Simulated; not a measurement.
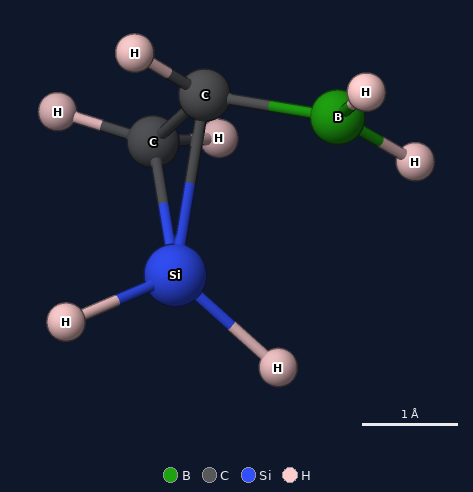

**Figure 1.** The structure as given in the input (ball-and-stick view, seen at a tilt). Bond lengths as drawn: B–C 1.50 Å, B–H 1.20 Å, C–C 1.52 Å, C–H 1.08 to 1.09 Å, C–Si 1.85 to 1.93 Å and H–Si 1.47 to 1.48 Å.

Run report: C$_{2}$H$_{7}$BSi, molecular dynamics (part 1 of 2)

C$_{2}$H$_{7}$BSi, SMILES BC1C[SiH2]1, computed with RKS revPBE-d3bj/6-31G*.

The geometry comes from this level: PBE0-D4/def2-TZVP.

### Input file
```yaml
crystal:
  periodic: [false, false, false]
  atoms:
    - {symbol: B, position_ang: [-0.921270, 1.093167, -0.547696]}
    - {symbol: C, position_ang: [0.217164, 0.728624, 0.352726]}
    - {symbol: C, position_ang: [0.260553, -0.522586, 1.206449]}
    - {symbol: Si, position_ang: [0.475257, -0.938664, -0.581127]}
    - {symbol: H, position_ang: [-0.808170, 2.000482, -1.319929]}
    - {symbol: H, position_ang: [-1.944586, 0.462961, -0.509391]}
    - {symbol: H, position_ang: [1.137638, 1.310146, 0.329762]}
    - {symbol: H, position_ang: [1.104666, -0.619437, 1.880092]}
    - {symbol: H, position_ang: [-0.684436, -0.824824, 1.648435]}
    - {symbol: H, position_ang: [1.833287, -1.126612, -1.125724]}
    - {symbol: H, position_ang: [-0.604704, -1.620258, -1.313098]}
basis:
  gaussian: {orbitals: "6-31G*"}
hamiltonian: {xc: {name: revPBE}, dispersion: d3bj}
md: {timestep: 1 fs, n_steps: 30, ensemble: nve, temperature: 300, initial_velocities: maxwell_boltzmann, seed: 325}
```

Run as:
```bash
dft run in.yaml --threads 2 --pin off --events-out ev --progress --plain --max-ram 4352MiB
```

### The program's output
```
Functional definition: revPBE
  name "revPBE"
  cite "Zhang & Yang, Phys. Rev. Lett. 80, 890 (1998) doi:10.1103/PhysRevLett.80.890"
  cite "Perdew, Burke & Ernzerhof, Phys. Rev. Lett. 77, 3865 (1996) doi:10.1103/PhysRevLett.77.3865"
  parameter kappa = 1.245
  parameter beta = 0.06672455060314922
  exchange = pbe_x(kappa = kappa, mu = beta*pi^2/3)
  correlation = pbe_c(beta = beta)
989 factors; their error is unknown
mean field evaluation 1: about -10729.0932 eV, gradient 5.7e1 eV
mean field evaluation 2: about -10703.8465 eV, gradient 1.0e2 eV
mean field evaluation 4: about -10737.6314 eV, gradient 6.3e0 eV
mean field evaluation 8: about -10737.6674 eV, gradient 3.1e-1 eV
mean field evaluation 16: about -10737.6676 eV, gradient 2.5e-5 eV
mean field -10737.66763691 eV, -394.6020074040 hartree, gradient 2.5e-5 eV, S^2 0.000000; 0 other end points of the search recorded, 0 dependent functions left out
the calculation of the forces begins
reference -10737.66767696 eV, -394.6020088758 hartree; 19, 19 occupied and 59, 59 virtual orbitals, 989 factors
md step     0: t =     0.00 fs  T =   300.0 K  F+E_penalty+E_count = -10738.24838579 eV  E_kin = 0.349002 eV  conserved = -10737.89938379 eV  (27 SCF iters)
these checks for a lower state are left out or cut short: starts, cluster_reference, orbital_swaps, neighbouring_geometries, increment
989 factors; their error is unknown
mean field -10737.64734662 eV, -394.6012617494 hartree, gradient 2.5e-5 eV, S^2 0.000000; 0 other end points of the search recorded, 0 dependent functions left out
the calculation of the forces begins
reference -10737.64738679 eV, -394.6012632259 hartree; 19, 19 occupied and 59, 59 virtual orbitals, 989 factors
md step     1: t =     1.00 fs  T =   282.9 K  F+E_penalty+E_count = -10738.22712314 eV  E_kin = 0.329085 eV  conserved = -10737.89803780 eV  (30 SCF iters, 3 dispersion substeps)
[... from here on the SCF iterations and repeated set-up lines of each step are left out, up to the last step ...]
md step     2: t =     2.00 fs  T =   231.3 K  F+E_penalty+E_count = -10738.16404862 eV  E_kin = 0.269136 eV  conserved = -10737.89491253 eV  (29 SCF iters, 3 dispersion substeps)
md step     3: t =     3.00 fs  T =   183.0 K  F+E_penalty+E_count = -10738.10567043 eV  E_kin = 0.212923 eV  conserved = -10737.89274750 eV  (29 SCF iters, 3 dispersion substeps)
md step     4: t =     4.00 fs  T =   165.7 K  F+E_penalty+E_count = -10738.08562314 eV  E_kin = 0.192795 eV  conserved = -10737.89282772 eV  (29 SCF iters, 3 dispersion substeps)
md step     5: t =     5.00 fs  T =   178.5 K  F+E_penalty+E_count = -10738.10278172 eV  E_kin = 0.207676 eV  conserved = -10737.89510594 eV  (30 SCF iters, 3 dispersion substeps)
md step     6: t =     6.00 fs  T =   193.2 K  F+E_penalty+E_count = -10738.12264988 eV  E_kin = 0.224795 eV  conserved = -10737.89785481 eV  (30 SCF iters, 3 dispersion substeps)
md step     7: t =     7.00 fs  T =   179.1 K  F+E_penalty+E_count = -10738.10619543 eV  E_kin = 0.208355 eV  conserved = -10737.89784004 eV  (30 SCF iters, 3 dispersion substeps)
md step     8: t =     8.00 fs  T =   139.7 K  F+E_penalty+E_count = -10738.05686611 eV  E_kin = 0.162495 eV  conserved = -10737.89437071 eV  (31 SCF iters, 3 dispersion substeps)
md step     9: t =     9.00 fs  T =   114.0 K  F+E_penalty+E_count = -10738.02512097 eV  E_kin = 0.132610 eV  conserved = -10737.89251062 eV  (29 SCF iters, 3 dispersion substeps)
md step    10: t =    10.00 fs  T =   123.8 K  F+E_penalty+E_count = -10738.03846992 eV  E_kin = 0.144040 eV  conserved = -10737.89443017 eV  (30 SCF iters, 3 dispersion substeps)
md step    11: t =    11.00 fs  T =   149.5 K  F+E_penalty+E_count = -10738.07036089 eV  E_kin = 0.173872 eV  conserved = -10737.89648846 eV  (32 SCF iters, 3 dispersion substeps)
md step    12: t =    12.00 fs  T =   164.0 K  F+E_penalty+E_count = -10738.08770932 eV  E_kin = 0.190773 eV  conserved = -10737.89693656 eV  (32 SCF iters, 3 dispersion substeps)
md step    13: t =    13.00 fs  T =   159.0 K  F+E_penalty+E_count = -10738.08113924 eV  E_kin = 0.184999 eV  conserved = -10737.89614010 eV  (32 SCF iters, 3 dispersion substeps)
md step    14: t =    14.00 fs  T =   143.5 K  F+E_penalty+E_count = -10738.06183819 eV  E_kin = 0.166919 eV  conserved = -10737.89491885 eV  (32 SCF iters, 3 dispersion substeps)
md step    15: t =    15.00 fs  T =   132.0 K  F+E_penalty+E_count = -10738.04795755 eV  E_kin = 0.153594 eV  conserved = -10737.89436395 eV  (32 SCF iters, 3 dispersion substeps)
md step    16: t =    16.00 fs  T =   131.0 K  F+E_penalty+E_count = -10738.04755581 eV  E_kin = 0.152429 eV  conserved = -10737.89512685 eV  (31 SCF iters, 3 dispersion substeps)
md step    17: t =    17.00 fs  T =   132.0 K  F+E_penalty+E_count = -10738.04987939 eV  E_kin = 0.153613 eV  conserved = -10737.89626610 eV  (28 SCF iters, 3 dispersion substeps)
md step    18: t =    18.00 fs  T =   125.0 K  F+E_penalty+E_count = -10738.04092727 eV  E_kin = 0.145366 eV  conserved = -10737.89556134 eV  (31 SCF iters, 3 dispersion substeps)
md step    19: t =    19.00 fs  T =   119.8 K  F+E_penalty+E_count = -10738.03307000 eV  E_kin = 0.139362 eV  conserved = -10737.89370812 eV  (31 SCF iters, 3 dispersion substeps)
md step    20: t =    20.00 fs  T =   134.5 K  F+E_penalty+E_count = -10738.05120657 eV  E_kin = 0.156423 eV  conserved = -10737.89478362 eV  (32 SCF iters, 3 dispersion substeps)
md step    21: t =    21.00 fs  T =   157.0 K  F+E_penalty+E_count = -10738.08003291 eV  E_kin = 0.182599 eV  conserved = -10737.89743421 eV  (31 SCF iters, 3 dispersion substeps)
md step    22: t =    22.00 fs  T =   158.7 K  F+E_penalty+E_count = -10738.08198449 eV  E_kin = 0.184620 eV  conserved = -10737.89736488 eV  (31 SCF iters, 3 dispersion substeps)
md step    23: t =    23.00 fs  T =   138.0 K  F+E_penalty+E_count = -10738.05570873 eV  E_kin = 0.160553 eV  conserved = -10737.89515553 eV  (32 SCF iters, 3 dispersion substeps)
md step    24: t =    24.00 fs  T =   119.4 K  F+E_penalty+E_count = -10738.03238848 eV  E_kin = 0.138892 eV  conserved = -10737.89349643 eV  (30 SCF iters, 3 dispersion substeps)
md step    25: t =    25.00 fs  T =   123.6 K  F+E_penalty+E_count = -10738.03733666 eV  E_kin = 0.143808 eV  conserved = -10737.89352838 eV  (30 SCF iters, 3 dispersion substeps)
md step    26: t =    26.00 fs  T =   150.6 K  F+E_penalty+E_count = -10738.07029288 eV  E_kin = 0.175237 eV  conserved = -10737.89505609 eV  (30 SCF iters, 3 dispersion substeps)
md step    27: t =    27.00 fs  T =   180.6 K  F+E_penalty+E_count = -10738.10729586 eV  E_kin = 0.210050 eV  conserved = -10737.89724621 eV  (29 SCF iters, 3 dispersion substeps)
md step    28: t =    28.00 fs  T =   187.1 K  F+E_penalty+E_count = -10738.11577022 eV  E_kin = 0.217695 eV  conserved = -10737.89807543 eV  (29 SCF iters, 3 dispersion substeps)
md step    29: t =    29.00 fs  T =   164.1 K  F+E_penalty+E_count = -10738.08644625 eV  E_kin = 0.190849 eV  conserved = -10737.89559762 eV  (28 SCF iters, 3 dispersion substeps)
these checks for a lower state are left out or cut short: starts, cluster_reference, orbital_swaps, neighbouring_geometries, increment
989 factors; their error is unknown
mean field -10737.47501128 eV, -394.5949285425 hartree, gradient 2.5e-5 eV, S^2 0.000000; 0 other end points of the search recorded, 0 dependent functions left out
the calculation of the forces begins
reference -10737.47505199 eV, -394.5949300387 hartree; 19, 19 occupied and 59, 59 virtual orbitals, 989 factors
989 factors; their error is unknown
mean field evaluation 256: about -10737.5609 eV, gradient 1.1e-1 eV
mean field -10737.47501128 eV, -394.5949285425 hartree, gradient 3.0e-5 eV, S^2 0.000000; 1 other end points of the search recorded, 0 dependent functions left out
the calculation of the forces begins
reference -10737.47505199 eV, -394.5949300387 hartree; 19, 19 occupied and 59, 59 virtual orbitals, 989 factors
md step    30: t =    30.00 fs  T =   141.6 K  F+E_penalty+E_count = -10738.05730401 eV  E_kin = 0.164777 eV  conserved = -10737.89252704 eV  (29 SCF iters, 3 dispersion substeps)
```

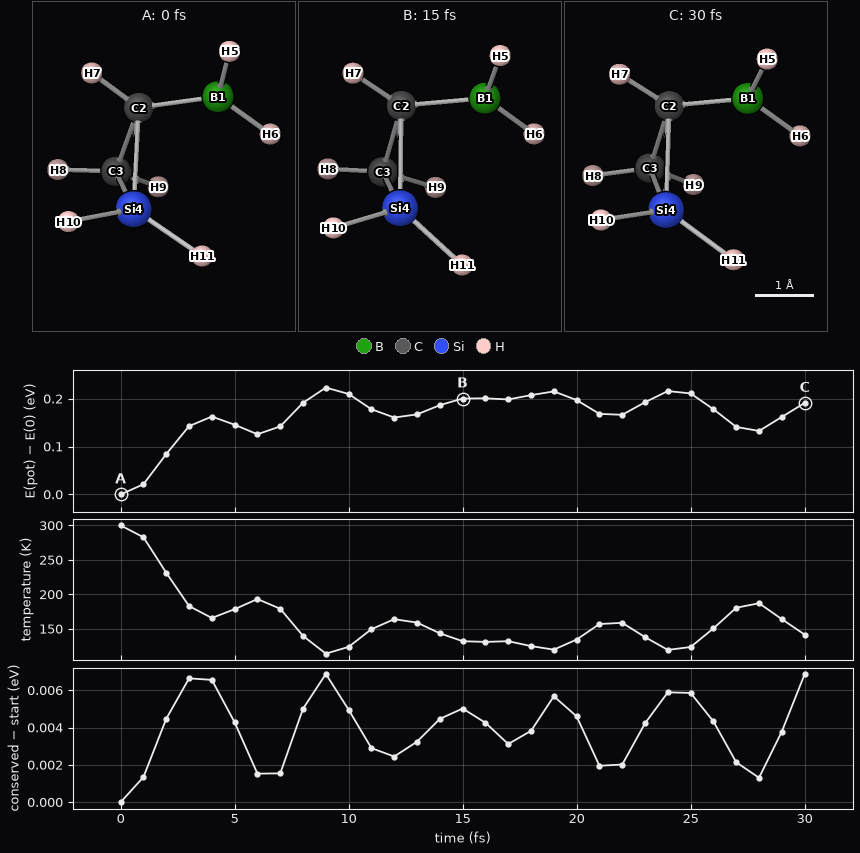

**Figure 2.** Frames of the molecular dynamics (ball-and-stick, seen at a tilt) above the curves, on which the letters mark them. The trajectory kept here has 31 frames over 30 fs. The temperature starts at 300 K, ranges from 114 to 300 K and averages 143 K over the second half. The potential energy ends 0.191 eV above its first value. The conserved quantity stays within 0.0069 eV. After an unweighted best fit of the last frame on the first, the root-mean-square displacement is 0.10 Å.

```
Total energy: -10738.05734472 eV, -394.6163289018 hartree
Atom 0 at    -0.894009     1.054234    -0.513797 Å, force    -1.538642     0.562975    -1.799967 eV/Å
Atom 1 at     0.234782     0.755502     0.386734 Å, force     0.929722    -0.146054     0.533773 eV/Å
Atom 2 at     0.216879    -0.465769     1.241467 Å, force     1.595440    -0.429389    -1.176222 eV/Å
Atom 3 at     0.480650    -0.948740    -0.625130 Å, force    -0.565208     0.533135     1.038254 eV/Å
Atom 4 at    -0.880774     1.883732    -1.451320 Å, force     0.170425    -0.432386     0.818703 eV/Å
Atom 5 at    -1.948257     0.411562    -0.381739 Å, force     0.472425     0.227419    -0.008416 eV/Å
Atom 6 at     1.197873     1.277803     0.378727 Å, force     0.111212     0.242622    -0.168077 eV/Å
Atom 7 at     1.037682    -0.722470     1.893889 Å, force     0.457395     0.238443     0.486739 eV/Å
Atom 8 at    -0.720761    -0.773920     1.588378 Å, force    -1.744235    -0.615174     0.656723 eV/Å
Atom 9 at     1.840300    -1.094354    -1.166080 Å, force     0.297325    -0.047590    -0.107872 eV/Å
Atom 10 at    -0.624498    -1.698910    -1.231717 Å, force    -0.185860    -0.134000    -0.273640 eV/Å
Dipole moment:     0.365199    -0.323081     0.152181 e Å
```

### Trajectory as extended XYZ (Å, eV, eV/Å), 31 frames, from step=0 to step=30
```
11
Properties=species:S:1:pos:R:3:forces:R:3 step=0 time_fs=0.0 energy=-10738.24839 temperature=300.0
B    -0.9213    1.0932   -0.5477   -0.2672   0.0566  -0.2218
C     0.2172    0.7286    0.3527    0.0449   0.3121   0.3352
C     0.2606   -0.5226    1.2064    0.0075   0.0149   0.3640
Si    0.4753   -0.9387   -0.5811    0.0365  -0.3467  -0.5316
H    -0.8082    2.0005   -1.3199    0.0232   0.1884  -0.1633
H    -1.9446    0.4630   -0.5094   -0.2253  -0.0946   0.0140
H     1.1376    1.3101    0.3298    0.3324   0.2124   0.0156
H     1.1047   -0.6194    1.8801    0.3015  -0.0640   0.2687
H    -0.6844   -0.8248    1.6484   -0.3274  -0.1211   0.1594
H     1.8333   -1.1266   -1.1257    0.2633  -0.0256  -0.1033
H    -0.6047   -1.6203   -1.3131   -0.1894  -0.1325  -0.1369
11
Properties=species:S:1:pos:R:3:forces:R:3 step=1 time_fs=1.0 energy=-10738.22712 temperature=282.9
B    -0.9191    1.0862   -0.5427   -0.5443   0.5514  -0.7183
C     0.2199    0.7308    0.3508    0.2186   0.2178   0.4945
C     0.2618   -0.5247    1.2021   -0.8174  -0.1965   1.0262
Si    0.4752   -0.9355   -0.5822   -0.0361  -0.3596  -0.3864
H    -0.8233    2.0083   -1.3369    0.0449  -0.2085   0.1828
H    -1.9627    0.4736   -0.5053   -0.0059  -0.0758   0.0597
H     1.1531    1.2965    0.3372    0.2264   0.2402  -0.0515
H     1.0909   -0.6071    1.9063    0.1441  -0.0780   0.0803
H    -0.7207   -0.8229    1.6485    0.6033   0.1292  -0.2673
H     1.8215   -1.1426   -1.1160    0.4890  -0.0295  -0.2014
H    -0.5948   -1.6374   -1.2930   -0.3226  -0.1906  -0.2185
11
Properties=species:S:1:pos:R:3:forces:R:3 step=2 time_fs=2.0 energy=-10738.16405 temperature=231.3
B    -0.9173    1.0797   -0.5384   -0.8210   0.9392  -1.1155
C     0.2228    0.7332    0.3494    0.4505   0.1707   0.6363
C     0.2625   -0.5269    1.1986   -1.2717  -0.2858   1.5675
Si    0.4751   -0.9325   -0.5834   -0.0862  -0.4106  -0.3072
H    -0.8380    2.0142   -1.3521    0.0810  -0.5127   0.4523
H    -1.9809    0.4836   -0.5006    0.2182  -0.0531   0.0996
H     1.1708    1.2852    0.3442    0.0336   0.2106  -0.1130
H     1.0785   -0.5956    1.9332   -0.0616  -0.0925  -0.1670
H    -0.7512   -0.8198    1.6461    1.2231   0.2692  -0.5341
H     1.8144   -1.1588   -1.1082    0.6237  -0.0255  -0.2624
H    -0.5879   -1.6564   -1.2749   -0.3895  -0.2095  -0.2566
11
Properties=species:S:1:pos:R:3:forces:R:3 step=3 time_fs=3.0 energy=-10738.10567 temperature=183.0
B    -0.9163    1.0740   -0.5350   -1.0365   1.1923  -1.3633
C     0.2261    0.7357    0.3484    0.6657   0.1411   0.7433
C     0.2621   -0.5294    1.1964   -1.3927  -0.2476   1.8999
Si    0.4750   -0.9296   -0.5848   -0.0907  -0.5154  -0.3064
H    -0.8519    2.0151   -1.3630    0.1257  -0.6864   0.6100
H    -1.9970    0.4930   -0.4950    0.4048  -0.0455   0.1324
H     1.1887    1.2758    0.3500   -0.1850   0.1577  -0.1667
H     1.0655   -0.5849    1.9585   -0.2276  -0.1152  -0.3992
H    -0.7700   -0.8141    1.6385    1.4818   0.3004  -0.6317
H     1.8132   -1.1753   -1.1029    0.6310  -0.0054  -0.2729
H    -0.5848   -1.6773   -1.2593   -0.3766  -0.1760  -0.2456
11
Properties=species:S:1:pos:R:3:forces:R:3 step=4 time_fs=4.0 energy=-10738.08562 temperature=165.7
B    -0.9162    1.0694   -0.5329   -1.1423   1.3070  -1.4406
C     0.2299    0.7383    0.3480    0.7887   0.0997   0.8003
C     0.2605   -0.5321    1.1957   -1.2475  -0.0975   1.9699
Si    0.4749   -0.9269   -0.5862   -0.0411  -0.6728  -0.3705
H    -0.8646    2.0095   -1.3680    0.1719  -0.7211   0.6459
H    -2.0093    0.5020   -0.4881    0.5233  -0.0644   0.1578
H     1.2049    1.2680    0.3543   -0.3640   0.1150  -0.2094
H     1.0503   -0.5754    1.9801   -0.2945  -0.1478  -0.5518
H    -0.7746   -0.8056    1.6249    1.3865   0.2382  -0.5750
H     1.8181   -1.1919   -1.1002    0.5102   0.0347  -0.2338
H    -0.5853   -1.7000   -1.2461   -0.2912  -0.0912  -0.1930
11
Properties=species:S:1:pos:R:3:forces:R:3 step=5 time_fs=5.0 energy=-10738.10278 temperature=178.5
B    -0.9172    1.0660   -0.5320   -1.1127   1.2837  -1.3406
C     0.2343    0.7410    0.3483    0.7692   0.0280   0.7993
C     0.2580   -0.5349    1.1966   -0.8505   0.1514   1.7447
Si    0.4747   -0.9244   -0.5878    0.0516  -0.8630  -0.4659
H    -0.8757    1.9970   -1.3669    0.2142  -0.6172   0.5574
H    -2.0165    0.5104   -0.4797    0.5574  -0.1129   0.1758
H     1.2176    1.2613    0.3566   -0.4563   0.1044  -0.2375
H     1.0323   -0.5672    1.9963   -0.2389  -0.1869  -0.5849
H    -0.7660   -0.7947    1.6058    0.9284   0.0908  -0.3728
H     1.8279   -1.2081   -1.0997    0.2962   0.0915  -0.1593
H    -0.5885   -1.7235   -1.2347   -0.1586   0.0302  -0.1163
11
Properties=species:S:1:pos:R:3:forces:R:3 step=6 time_fs=6.0 energy=-10738.12265 temperature=193.2
B    -0.9191    1.0637   -0.5324   -0.9464   1.1237  -1.0677
C     0.2394    0.7437    0.3492    0.5912  -0.0802   0.7420
C     0.2548   -0.5375    1.1989   -0.1984   0.4825   1.2302
Si    0.4746   -0.9222   -0.5895    0.1645  -1.0558  -0.5547
H    -0.8847    1.9785   -1.3604    0.2487  -0.3790   0.3452
H    -2.0184    0.5177   -0.4696    0.5047  -0.1876   0.1875
H     1.2260    1.2556    0.3566   -0.4408   0.1337  -0.2490
H     1.0120   -0.5609    2.0069   -0.0677  -0.2276  -0.4860
H    -0.7484   -0.7830    1.5831    0.1123  -0.1312  -0.0417
H     1.8405   -1.2234   -1.1008    0.0429   0.1560  -0.0704
H    -0.5933   -1.7467   -1.2245   -0.0110   0.1656  -0.0355
11
Properties=species:S:1:pos:R:3:forces:R:3 step=7 time_fs=7.0 energy=-10738.10620 temperature=179.1
B    -0.9219    1.0624   -0.5337   -0.6653   0.8400  -0.6459
C     0.2449    0.7464    0.3507    0.2741  -0.2180   0.6395
C     0.2514   -0.5398    1.2021    0.5942   0.8468   0.5232
Si    0.4745   -0.9204   -0.5914    0.2734  -1.2214  -0.6087
H    -0.8914    1.9565   -1.3506    0.2730  -0.0256   0.0229
H    -2.0154    0.5232   -0.4578    0.3767  -0.2791   0.1935
H     1.2301    1.2512    0.3542   -0.3238   0.1976  -0.2440
H     0.9911   -0.5567    2.0129    0.1848  -0.2652  -0.2731
H    -0.7298   -0.7725    1.5600   -0.9119  -0.3849   0.3461
H     1.8535   -1.2372   -1.1025   -0.1977   0.2177   0.0136
H    -0.5982   -1.7684   -1.2145    0.1225   0.2919   0.0330
11
Properties=species:S:1:pos:R:3:forces:R:3 step=8 time_fs=8.0 energy=-10738.05687 temperature=139.7
B    -0.9253    1.0619   -0.5356   -0.3110   0.4797  -0.1373
C     0.2507    0.7488    0.3527   -0.1287  -0.3646   0.5091
C     0.2486   -0.5413    1.2058    1.1606   1.1375  -0.1492
Si    0.4745   -0.9190   -0.5935    0.3602  -1.3382  -0.6151
H    -0.8954    1.9342   -1.3406    0.2848   0.3865  -0.3615
H    -2.0089    0.5260   -0.4440    0.1995  -0.3722   0.1938
H     1.2311    1.2486    0.3495   -0.1403   0.2784  -0.2252
H     0.9719   -0.5551    2.0163    0.4552  -0.2963  -0.0019
H    -0.7199   -0.7658    1.5403   -1.7140  -0.5697   0.6304
H     1.8646   -1.2490   -1.1041   -0.3876   0.2680   0.0787
H    -0.6019   -1.7873   -1.2043    0.2213   0.3909   0.0782
11
Properties=species:S:1:pos:R:3:forces:R:3 step=9 time_fs=9.0 energy=-10738.02512 temperature=114.0
B    -0.9289    1.0618   -0.5376    0.0610   0.1390   0.3457
C     0.2563    0.7510    0.3552   -0.5361  -0.4876   0.3689
C     0.2466   -0.5420    1.2094    1.0716   1.2379  -0.5257
Si    0.4746   -0.9180   -0.5959    0.4149  -1.3940  -0.5723
H    -0.8967    1.9155   -1.3341    0.2816   0.7471  -0.7084
H    -2.0004    0.5253   -0.4285    0.0125  -0.4464   0.1860
H     1.2308    1.2487    0.3426    0.0485   0.3464  -0.1958
H     0.9571   -0.5563    2.0196    0.6557  -0.3190   0.2336
H    -0.7264   -0.7644    1.5265   -1.7779  -0.5751   0.6558
H     1.8721   -1.2582   -1.1050   -0.5053   0.3015   0.1172
H    -0.6035   -1.8024   -1.1933    0.2735   0.4502   0.0951
```

Run time: the run behind this (11 atoms in its input) took 42 s on 2 threads of Arm Neoverse V2. The host was shared, so the time is rough. The program was a development build.
